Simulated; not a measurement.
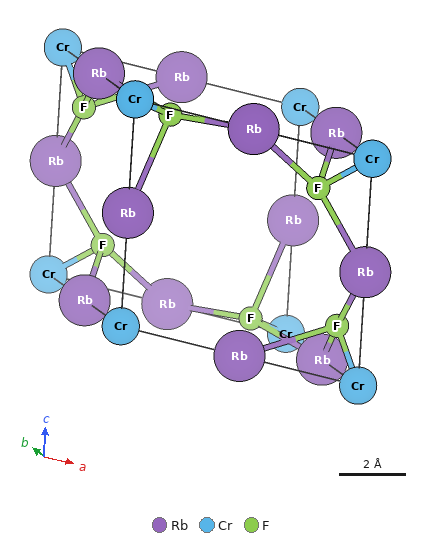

**Figure 1.** The structure as given in the input (ball-and-stick view of the cell of the calculation, seen slightly off an axis).

## Rb$_{3}$CrF$_{6}$: single-point calculation

The run: single-point calculation of Rb$_{3}$CrF$_{6}$ (10 atoms in the cell). Method and program: DFT PBE, scalar-relativistic, plane waves, PAW, spin-polarised.

The structure derives from a Materials Project entry. Figures and captions count atoms from 1; the log counts them from 0 in places.

Input file
```yaml
crystal:
  lattice:
    - [7.4704769895, 0.0, 0.0]
    - [-1.9462612948, 7.2318315039, 0.0]
    - [-1.4918897438, -1.93585893, 7.1385449588]
  atoms:
    - { symbol: Rb, position: [0.0, 0.0, 0.5] }
    - { symbol: Rb, position: [0.5, 0.0, 0.0] }
    - { symbol: Rb, position: [0.0, 0.5, 0.0] }
    - { symbol: Cr, position: [0.0, 0.0, 0.0], spin: 2.4 }
    - { symbol: F, position: [0.961506, 0.206015, 0.206425], spin: 0.01 }
    - { symbol: F, position: [0.038494, 0.793985, 0.793575], spin: 0.01 }
    - { symbol: F, position: [0.196785, 0.93577, 0.195318], spin: 0.01 }
    - { symbol: F, position: [0.803215, 0.06423, 0.804682], spin: 0.01 }
    - { symbol: F, position: [0.213727, 0.202285, 0.94225], spin: 0.02 }
    - { symbol: F, position: [0.786273, 0.797715, 0.05775], spin: 0.02 }
magnetization:
  spin_polarized: true
basis:
  ecutwfc: 420
  fft_grid_basis: typed
kpoints:
  mp_grid: { grid: [4, 4, 4] }
hamiltonian:
  xc: pbe
  pseudopotentials: { kind: paw }
scf:
  occupations: { method: gaussian, width: 0.05 }
output:
  forces: true
  stress: true
  eigenvalues: true
  bader: true
  write_density: true
  volumetric_format: npy
  populations: true
  elf: true
```

Hardware: 2 threads of Arm Neoverse N1, 98 GiB of memory available, shared host.

Launched with:
```bash
dft run input.yaml --threads 2 --pin off --max-ram 4096MiB --backend cpu --events-out ev --progress --plain --runs-dir out
```

The program's output
```
Engine: dft, aarch64-unknown-linux-gnu
Pseudopotentials: kind: paw
Pseudopotential: Rb, paw, valence charge 9, recommended cutoff 420 eV (normal), Rb.paw
Pseudopotential: Cr, paw, valence charge 14, recommended cutoff 420 eV (normal), Cr.paw
Pseudopotential: F, paw, valence charge 7, recommended cutoff 420 eV (normal), F.paw
Functional definition: PBE
  parameter kappa = 0.804
  parameter beta = 0.06672455060314922
  exchange = pbe_x(kappa = kappa, mu = beta*pi^2/3)
  correlation = pbe_c(beta = beta)
Crystal: 10 atoms, lattice volume = 385.662 Å³
Basis set: ecut = 420 eV, 7561 PW (Γ), exchange–correlation on 100×108×108 points (8 copies of the dense FFT grid, shifted against one another)
Bands: 53, of which v1, the nominal top of the filled ones, is band 42 counted from 1 (41 counted from 0)
Symmetry: 2 space group operations
Space group: P-1 (ITA 2), of the structure as read, at distance tolerance 7.3e-5 Å
Magnetic group: BNS 2.4 (UNI 4), of the structure as read, at distance tolerance 7.3e-5 Å
k-points: 36 of 64
Non-local potential: Rb, projectors of the file, l = 0: 3, l = 1: 2, l = 2: 2
Non-local potential: Cr, projectors of the file, l = 0: 3, l = 1: 2, l = 2: 3, l = 3: 1
Non-local potential: F, projectors of the file, l = 0: 2, l = 1: 2, l = 2: 1
PAW form: soft (Blöchl's): semilocal exchange-correlation on the pseudo side does not see the compensation charge
PAW one-centre angular grid: Rb, 110 points (default); XC on 64 Gauss nodes
PAW one-centre angular grid: Cr, 590 points (default); XC on 64 Gauss nodes
PAW one-centre angular grid: F, 110 points (default); XC on 64 Gauss nodes
Initial density: superposition of atomic densities (chi_scale 0.1, normalization cell, long waves kept (reshape's long-wave potential 0.09 eV rms))
Starting moments: Σ|m| = 2.48 μB on 7 of 10 sites
Initial wavefunctions: pseudopotential atomic-orbital guess
Functional: x = pbe(κ = 0.804, μ = 0.2195149727645171), c = pbe(β = 0.06672455060314922)
SCF iter   1: F=—  HF=-18052.356146 eV  |F-HF|=—  |Δ(HF+E_count)|=         —  Δρ=6.90e-2 (↑6.90e-2 ↓5.11e-2)  dr2=4.41e1  dr2_m=1.68e0  M=3.000 μB ∫|m|=3.520 μB  β_m=0.30  ethr=3.10e-3  ⟨swp⟩=8.5  Hψ=16971  notcnv=0  defer=17
Mixer restart at iter 1: flushing history
preconditioner: auto → Resta (q_TF=auto, 2.112 Å⁻¹)  ε∞=2.8  [insulator: Δε(μ)=1.645 eV  Ē_g=11.621 eV  σ=0.050 eV  W_gap=1.00  n_scr=58 (ndim 8)  ℏωp=15.7 eV  f_vac=0.416  D(μ)=0.00/eV (n_scr^D=0)  ε∞_Penn≈2.8]
spin=Collinear: Resta preconditioning applied to the charge; magnetization (m = ρ↑ − ρ↓) channel mixes plain (no charge-response kernel on spin).
SCF iter   2: F=—  HF=-18036.896790 eV  |F-HF|=—  |Δ(HF+E_count)|=    1.55e1  Δρ=1.96e-2 (↑1.96e-2 ↓1.58e-2)  dr2=4.80e0  dr2_m=4.83e-1  M=3.000 μB ∫|m|=3.343 μB  β_m=0.34  ethr=3.10e-3  ⟨swp⟩=3.9  Hψ=9878  notcnv=0  defer=405
SCF iter   3: F=—  HF=-18037.233719 eV  |F-HF|=—  |Δ(HF+E_count)|=   3.37e-1  Δρ=1.09e-2 (↑1.06e-2 ↓1.09e-2)  dr2=1.77e0  dr2_m=1.84e-1  M=3.000 μB ∫|m|=3.298 μB  β_m=0.67  ethr=3.10e-3  ⟨swp⟩=3.0  Hψ=7121  notcnv=0  defer=390
SCF iter   4: F=—  HF=-18039.720325 eV  |F-HF|=—  |Δ(HF+E_count)|=    2.49e0  Δρ=3.31e-3 (↑3.21e-3 ↓3.31e-3)  dr2=2.55e-1  dr2_m=1.72e-3  M=3.000 μB ∫|m|=3.244 μB  β_m=0.77  ethr=2.14e-3  ⟨swp⟩=3.2  Hψ=7561  notcnv=0  defer=403
SCF iter   5: F=—  HF=-18039.755804 eV  |F-HF|=—  |Δ(HF+E_count)|=   3.55e-2  Δρ=2.93e-3 (↑2.93e-3 ↓1.64e-3)  dr2=5.96e-2  dr2_m=2.68e-3  M=3.000 μB ∫|m|=3.265 μB  β_m=0.67  ethr=3.07e-4  ⟨swp⟩=3.3  Hψ=8253  notcnv=0  defer=392
SCF iter   6: F=—  HF=-18039.741440 eV  |F-HF|=—  |Δ(HF+E_count)|=   1.44e-2  Δρ=6.35e-4 (↑6.35e-4 ↓5.20e-4)  dr2=8.47e-3  dr2_m=3.18e-5  M=3.000 μB ∫|m|=3.255 μB  β_m=0.83  ethr=7.19e-5  ⟨swp⟩=2.0  Hψ=7548  notcnv=0  defer=396
SCF iter   7: F=—  HF=-18039.749619 eV  |F-HF|=—  |Δ(HF+E_count)|=   8.18e-3  Δρ=1.73e-4 (↑1.73e-4 ↓1.65e-4)  dr2=6.14e-4  dr2_m=4.89e-6  M=3.000 μB ∫|m|=3.254 μB  β_m=0.89  ethr=1.02e-5  ⟨swp⟩=2.6  Hψ=6499  notcnv=0  defer=396
SCF iter   8: F=—  HF=-18039.750388 eV  |F-HF|=—  |Δ(HF+E_count)|=   7.69e-4  Δρ=2.04e-4 (↑2.04e-4 ↓1.90e-4)  dr2=3.95e-4  dr2_m=1.65e-6  M=3.000 μB ∫|m|=3.253 μB  β_m=0.75  ethr=7.40e-7  ⟨swp⟩=2.0  Hψ=6714  notcnv=0  defer=396
SCF iter   9: F=—  HF=-18039.750469 eV  |F-HF|=—  |Δ(HF+E_count)|=   8.11e-5  Δρ=6.58e-5 (↑6.58e-5 ↓4.97e-5)  dr2=4.78e-5  dr2_m=6.64e-7  M=3.000 μB ∫|m|=3.253 μB  β_m=0.84  ethr=4.76e-7  ⟨swp⟩=2.1  Hψ=6545  notcnv=0  defer=396
SCF iter  10: F=—  HF=-18039.750552 eV  |F-HF|=—  |Δ(HF+E_count)|=   8.30e-5  Δρ=2.59e-5 (↑2.59e-5 ↓1.52e-5)  dr2=6.74e-6  dr2_m=1.41e-7  M=3.000 μB ∫|m|=3.254 μB  β_m=0.92  ethr=5.76e-8  ⟨swp⟩=2.0  Hψ=7102  notcnv=0  defer=396
SCF iter  11: F=—  HF=-18039.750553 eV  |F-HF|=—  |Δ(HF+E_count)|=   1.02e-6  Δρ=5.50e-6 (↑5.50e-6 ↓5.43e-6)  dr2=4.20e-7  dr2_m=1.98e-9  M=3.000 μB ∫|m|=3.254 μB  β_m=0.95  ethr=8.11e-9  ⟨swp⟩=2.0  Hψ=6786  notcnv=0  defer=396
SCF iter  12: F=-18039.750555 eV  HF=-18039.750555 eV  |F-HF|=1.40e-7  |Δ(HF+E_count)|=   1.23e-6  Δρ=1.51e-6 (↑1.51e-6 ↓1.35e-6)  dr2=5.85e-8  dr2_m=2.08e-10  M=3.000 μB ∫|m|=3.254 μB  ethr=1.20e-10  ⟨swp⟩=13.7  Hψ=20291  notcnv=0
SCF 1 converged in 12 iterations: F = -18039.750555 eV  dr2 = 5.85e-8
  greatest PAW one-centre occupation: 1.000 electrons in one spin orbital (limit 2), on the Cr atom at site 3 (counted from 0), in its partial waves of l = 0
```

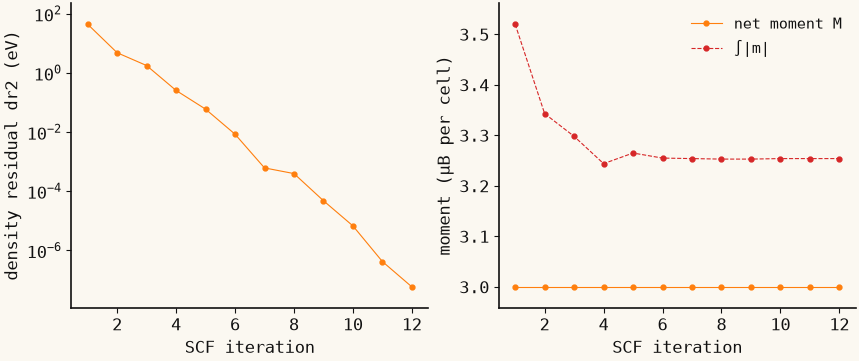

**Figure 2.** Convergence of the self-consistent field: density residual dr2 and magnetic moment against the SCF iteration. The residual falls at every step. The net moment stays at 3.0 μB per cell.

```
SCF converged after 12 iterations
Magnetization: 3.0000 μB (43.0000 up, 40.0000 down)
Absolute magnetization: 3.2669 μB (∫|ρ↑−ρ↓|, with the PAW one-centre terms)
Spin contamination: 0.0245 ħ² per cell (⟨S²⟩ above its minimum at these occupations)
Per-site moments (μB) at R_I (Å): [(0.0001155858576688391, 1.2160603963511583), (9.347300152416966e-5, 1.207324566886269), (0.00013363013846570473, 1.2062309170219292), (2.5451450159304265, 0.856508146340691), (0.0005816310739484521, 0.8606408155680133), (0.0005816310739485139, 0.8606408155680129), (0.00039637575290518993, 0.8606968204157167), (0.0003963757529052223, 0.8606968204157167), (0.0021696002337797276, 0.856508146340691), (0.0021696002337796253, 0.8565081463406912)]
Free energy (F): -18039.750555 eV
Harris-Foulkes:  -18039.750555 eV  (|F-HF|=1.40e-7)
Internal energy: -18039.750555 eV  (E = F + TS)
E sigma→0 (E₀):  -18039.750555 eV
Fermi energy:    0.409749 eV
--- Per-component energies (eV) ---
  E_band       = -1127.412448
  E_kinetic    = 2142.616712
  E_local      = -13557.757481  (includes V_loc(G=0)·N_el)
  E_nonlocal   = 1037.162652
  E_hartree    = 5594.961266
  E_xc         = -1007.756747
  E_vxc        = -1198.589900  (∫ρ·V_xc dr)
  E_paw        = -10248.847792  (= ΣΔE_a)
  E_vpaw       = -740.789308  (= ΣTr[D̂ρ^β])
  E_aug_tail   = 0.012442  (compensation charges beyond the density's cutoff)
  E_ewald      = -2000.141606
  E_smearing   = -0.000000  (= −TS)
  E_closure    = 0.000000  (closes the sum)
  Σ components = -18039.750555   (vs F -18039.750555, Δ=0.00e0)
--- Forces (eV/Å), atoms counted from 1 ---
  atom   1  Rb     0.00000000     0.00000000     0.00000000
  atom   2  Rb     0.00000000     0.00000000     0.00000000
  atom   3  Rb     0.00000000     0.00000000     0.00000000
  atom   4  Cr     0.00000000     0.00000000     0.00000000
  atom   5  F      0.55680277    -0.73558474    -0.99529533
  atom   6  F     -0.55680277     0.73558474     0.99529533
  atom   7  F     -0.80836288     0.47486565    -0.91882945
  atom   8  F      0.80836288    -0.47486565     0.91882945
  atom   9  F     -0.85001409    -1.04824570     0.21514192
  atom  10  F      0.85001409     1.04824570    -0.21514192
  max |Σ_I F_I| component: 0.00e0 eV/Å
--- Stress (GPa, compression-positive) ---
       -3.673359       0.414903       0.382923
        0.414903      -3.646994       0.433589
        0.382923       0.433589      -3.536352
  P = ⅓ Tr σ = -3.6189 GPa (-36.189 kbar)
--- Band table (eV; the first three rows and the last of 72) ---
  k-point 0 ↑: bands = ["-73.2140", "-44.5171", "-44.5078", "-44.4888", "-26.1230", "-26.1042", "-26.0916", "-21.9107", "-21.7456", "-21.6940", "-21.6879", "-21.6399", "-21.6315", "-10.3168", "-10.3029", "-10.2889", "-10.2399", "-10.2116", "-10.1999", "-10.1042", "-10.0877", "-10.0024", "-4.6996", "-4.3264", "-4.2985", "-4.1734", "-4.1433", "-3.9587", "-3.8287", "-3.7930", "-3.7374", "-3.0488", "-2.9657", "-2.9185", "-2.8551", "-2.8181", "-2.8067", "-2.7957", "-2.6937", "-2.6370", "-0.6801", "-0.6587", "-0.6287", "1.4379", "1.4932", "2.5570", "4.9698", "5.0577", "5.8239", "5.8902", "6.1567", "6.2773", "6.3753"]
  k-point 1 ↑: bands = ["-73.2140", "-44.5171", "-44.5079", "-44.4888", "-26.1222", "-26.1049", "-26.0917", "-21.9147", "-21.7443", "-21.6944", "-21.6846", "-21.6402", "-21.6314", "-10.3148", "-10.2949", "-10.2815", "-10.2453", "-10.2220", "-10.2002", "-10.0966", "-10.0886", "-10.0150", "-4.6926", "-4.3226", "-4.2930", "-4.1332", "-4.1028", "-3.9462", "-3.8429", "-3.8138", "-3.7407", "-3.0811", "-2.9684", "-2.9509", "-2.9143", "-2.8109", "-2.8004", "-2.7886", "-2.6890", "-2.6304", "-0.6739", "-0.6562", "-0.6257", "1.4462", "1.4976", "2.8051", "4.3902", "5.1196", "5.6479", "5.8903", "6.2038", "6.2764", "6.4180"]
  k-point 2 ↑: bands = ["-73.2140", "-44.5171", "-44.5079", "-44.4888", "-26.1213", "-26.1057", "-26.0917", "-21.9185", "-21.7430", "-21.6948", "-21.6813", "-21.6405", "-21.6313", "-10.3133", "-10.2861", "-10.2613", "-10.2583", "-10.2383", "-10.2004", "-10.0896", "-10.0855", "-10.0311", "-4.6856", "-4.3188", "-4.2888", "-4.1212", "-4.0091", "-3.9234", "-3.8769", "-3.8405", "-3.7444", "-3.1092", "-3.0280", "-2.9715", "-2.9335", "-2.8111", "-2.8039", "-2.7698", "-2.6840", "-2.6246", "-0.6683", "-0.6536", "-0.6227", "1.4544", "1.5016", "3.4726", "3.4886", "5.2856", "5.4225", "6.0263", "6.1390", "6.2485", "6.3056"]
  k-point 35 ↓: bands = ["-70.1290", "-41.5149", "-41.5048", "-41.4249", "-26.1213", "-26.1042", "-26.0926", "-21.9284", "-21.7314", "-21.6986", "-21.6737", "-21.6425", "-21.6174", "-10.3188", "-10.2962", "-10.2788", "-10.2489", "-10.2305", "-10.2183", "-10.0994", "-10.0743", "-10.0047", "-4.5773", "-4.1107", "-4.0756", "-3.9324", "-3.8951", "-3.7827", "-3.5729", "-3.5332", "-3.5131", "-3.1995", "-3.0842", "-3.0657", "-2.9576", "-2.9129", "-2.8561", "-2.6475", "-2.5945", "-2.5532", "2.5311", "2.5446", "2.5751", "2.8258", "2.8802", "4.3099", "4.3973", "4.5378", "4.6506", "4.7927", "5.7444", "6.1161", "6.1467"]
--- Löwdin populations: 10 sites ---
  site symbol       q [e]    m [muB]
     0     Rb      8.0947     0.0035
     1     Rb      8.0958     0.0035
     2     Rb      8.0966     0.0037
     3     Cr     12.4586     2.8456
     4      F      7.6445     0.0069
     5      F      7.6445     0.0069
     6      F      7.6456     0.0066
     7      F      7.6456     0.0066
     8      F      7.6403     0.0089
     9      F      7.6403     0.0089
  spilling = 0.004740 (of n_electrons = 83.000000)
--- Bader charges: 10 sites ---
  site symbol  charge [e]  shift [e]    m [muB]
     0     Rb      0.9198     0.0000     0.0009
     1     Rb      0.9164     0.0000     0.0009
     2     Rb      0.9173     0.0000     0.0010
     3     Cr      1.8921     0.0006     2.8917
     4      F     -0.7749     0.0001     0.0170
     5      F     -0.7749     0.0001     0.0170
     6      F     -0.7758     0.0001     0.0169
     7      F     -0.7758     0.0001     0.0169
     8      F     -0.7721     0.0001     0.0188
     9      F     -0.7721     0.0001     0.0188
  estimated error of the sums over rays = 2.4e-4 e
```

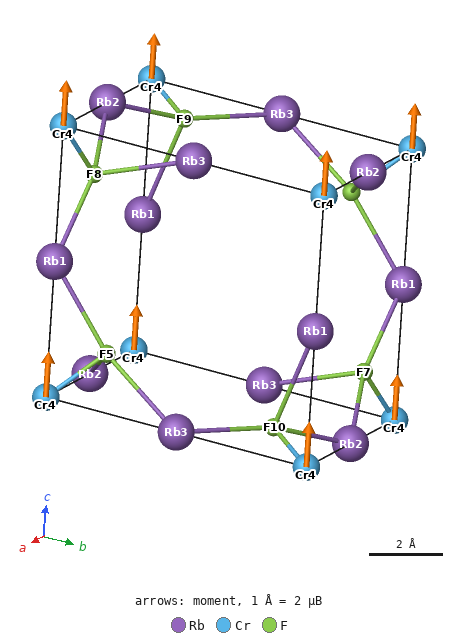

**Figure 3.** Magnetic moments of the sites as orange arrows (ball-and-stick view of the cell of the calculation, seen slightly off an axis; atoms are numbered from 1 in the order of the input); small moments hardly show. The run is collinear, so the axis drawn is arbitrary. Site moments: Cr4 (2.55 μB). They are counted near the atoms and needn't add up to the moment of the cell.

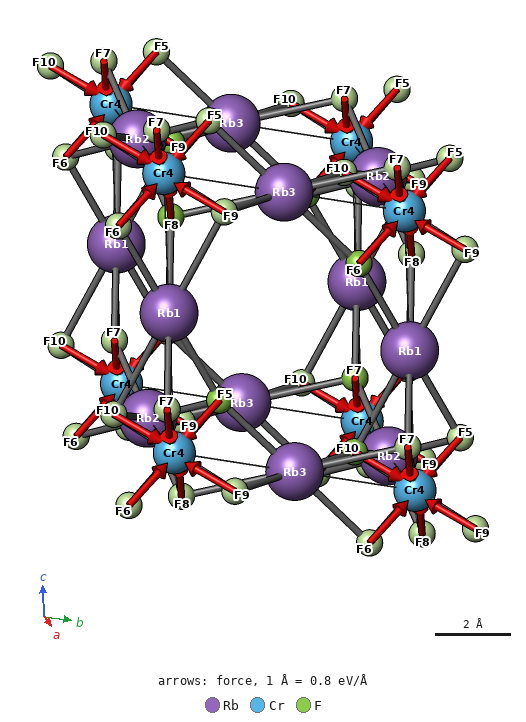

**Figure 4.** Forces on the atoms as red arrows (ball-and-stick view of the cell of the calculation, seen slightly off an axis; neighbours outside the cell are drawn fainter; atoms are numbered from 1 in the order of the input). The largest act on F9, F10 (1.37 eV/Å); F5, F6 (1.36 eV/Å); F7, F8 (1.31 eV/Å). The geometry is not a stationary point of this energy.

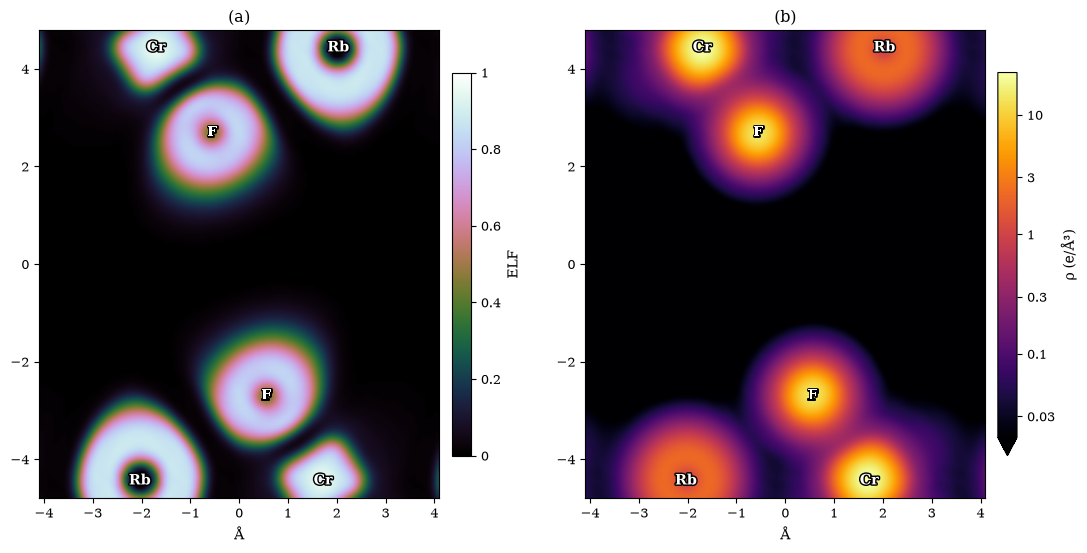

**Figure 5.** (a) ELF; (b) valence charge density (pseudo) on the (101̄) plane of the conventional cell. The section cuts through Rb, Cr and F sites. Cr–F (2.09 Å): the density is about 0.42 e/Å³ at the midpoint; the ELF is about 0.15 at the midpoint. The density dies away to nearly zero in the voids. The strong features right at Rb and Cr lie inside the PAW spheres (semicore, d or f shells) and say nothing about bonding. The fields are those of the smooth PAW valence density.

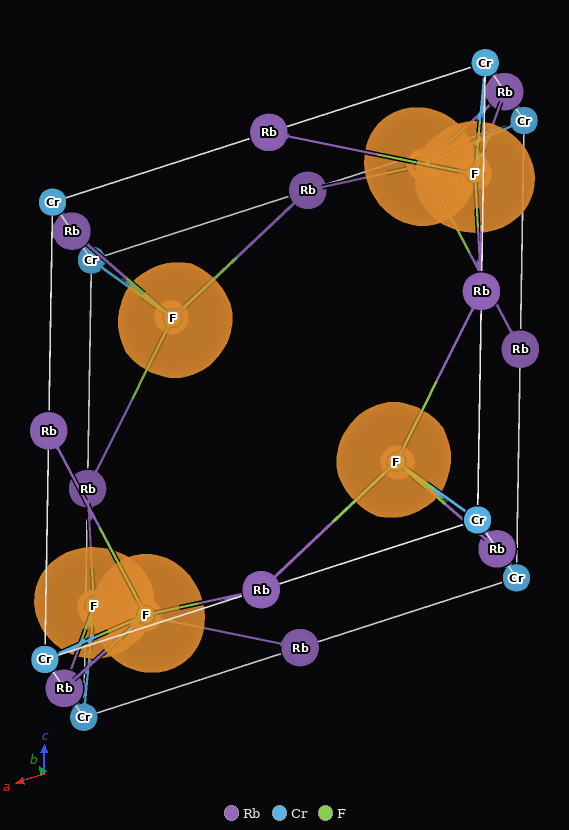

**Figure 6.** Isosurface of the ELF at 0.65 (orange), seen at an oblique angle. Core shells and regions of very low density are left out. Sticks mark near contacts. The outline is the cell set on symmetry axes. Profiles from the grid: Cr–F (2.08 Å): the ELF is about 0.15 at the midpoint.

Key numbers

```json
{"quantity": "outcome", "value": "converged"}
{"quantity": "space group (tolerance 0.01 Å)", "value": "P-1 (2)"}
{"quantity": "electrons treated", "value": "83"}
{"quantity": "free energy", "value": "−18039.7506 eV"}
{"quantity": "Fermi energy", "value": "0.410 eV"}
{"quantity": "gap on the k-point mesh", "value": "2.04 eV"}
{"quantity": "net moment of the cell", "value": "3.00 μB"}
{"quantity": "integrated absolute moment", "value": "3.27 μB"}
{"quantity": "pressure", "value": "−3.62 GPa"}
{"quantity": "largest force (length of the vector)", "value": "1.367 eV/Å"}
{"quantity": "wall time", "value": "3.2 min (CPU time 6.4 min)"}
{"quantity": "peak memory", "value": "1.3 GiB"}
```

Remarks

Semilocal DFT without U tends to delocalise the d electrons of such compounds and to underestimate the gap.
